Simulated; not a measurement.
# ZnHgO2: one candidate of a structure search

Aim: relax a trial structure of ZnHgO2 and see where it ends.

Program: an electronic-structure code. Level of theory: DFT PBE, scalar-relativistic, plane waves, PAW. These are calculated values, not measurements.

## Step 1: The structure to begin with

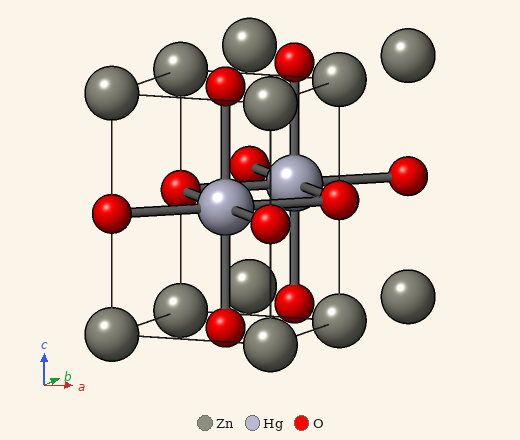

Start, viewed slightly off an axis; zinc grey, mercury light grey, oxygen red. 1×2×1 cells are drawn. Atoms on the faces are drawn again on the opposite ones.

Coordinates:

```
Zn Hg O
1.0
     3.37318    0.00000    0.00000
     0.00000    3.37318    0.00000
     0.00000    0.00000    4.76152
Zn Hg O
1 1 2
Direct
  0.00000 0.00000 0.00000
  0.50000 0.50000 0.50000
  0.00000 0.00000 0.50000
  0.50000 0.50000 0.00000
```

A structure generator made this guess: species swapped into a database cell of AgSbSe2 (P4/mmm, No. 123), with Zn on the Ag sites, Hg on the Sb sites and O on the Se sites. Its size is a rough estimate.

## Step 2: A first look at the guess

File input.yaml:

```yaml
crystal:
  lattice:
    - [3.37317673, 0.0, 0.0]
    - [0.0, 3.37317673, 0.0]
    - [0.0, 0.0, 4.76151771]
  atoms:
    - { symbol: Zn, position: [0.0, 0.0, 0.0] }
    - { symbol: Hg, position: [0.5, 0.5, 0.5] }
    - { symbol: O, position: [0.0, 0.0, 0.5] }
    - { symbol: O, position: [0.5, 0.5, 0.0] }
basis:
  ecutwfc: 420
kpoints:
  mp_grid: { grid: [6, 6, 4] }
hamiltonian:
  xc: pbe
scf:
  occupations: { method: gaussian, width: 0.1 }
  lower_state_search: "off"
output:
  forces: true
  stress: true
  eigenvalues: true
```

The run is started by

```
$ dft run input.yaml --threads 1 --pin off --max-ram 2048MiB --backend cpu --events-out ev --progress --plain --runs-dir out
```

Output (excerpt; [...] marks lines left out):

```text
Warning: RAYON_NUM_THREADS=1 ignored (pool sized by the plan → 1); use --threads N
[...]
Pseudopotentials: kind: paw
Pseudopotential: Zn, paw, valence charge 12, recommended cutoff 420 eV (normal), Zn.paw
Pseudopotential: Hg, paw, valence charge 20, recommended cutoff 420 eV (normal), Hg.paw
Pseudopotential: O, paw, valence charge 6, recommended cutoff 420 eV (normal), O.paw
Functional definition: PBE
[...]
Crystal: 4 atoms, lattice volume = 54.178 Å³
Basis set: ecut = 420 eV, 1055 PW (Γ), exchange–correlation on 48×48×64 points (8 copies of the dense FFT grid, shifted against one another)
Bands: 27, of which v1, the nominal top of the filled ones, is band 22 counted from 1 (21 counted from 0)
Symmetry: 16 space group operations
[...]
SCF converged after 8 iterations
Free energy (F): -18264.441319 eV
[...]
E sigma→0 (E₀):  -18264.438256 eV
Entropy (-TS):   -0.006125 eV (-1.531 meV/atom)
Fermi energy:    10.647137 eV
[...]
--- Forces (eV/Å), atoms counted from 1 ---
  atom   1  Zn    -0.00000000     0.00000000     0.00000000
  atom   2  Hg     0.00000000     0.00000000     0.00000000
  atom   3  O     -0.00000000     0.00000000     0.00000000
  atom   4  O      0.00000000     0.00000000     0.00000000
[...]
--- Stress (GPa, compression-positive) ---
       -5.551300       0.000000       0.000000
        0.000000      -5.551300       0.000000
        0.000000       0.000000      -6.230109
  P = ⅓ Tr σ = -5.7776 GPa (-57.776 kbar)
--- Band table (eV; the first three rows and the last of 30) ---
[... band rows left out ...]
[...]
```

Wall time 2 s (1 thread of Intel Xeon Platinum 8375C at 2.90GHz (Ice Lake), shared host); peak memory 0.41 GiB.

Read-out: pressure -5.8 GPa, largest force 0.00 eV/Å, gap on this mesh none (metal). A cheap, loose relaxation comes first.

(Part 1 of 4 ends here.)
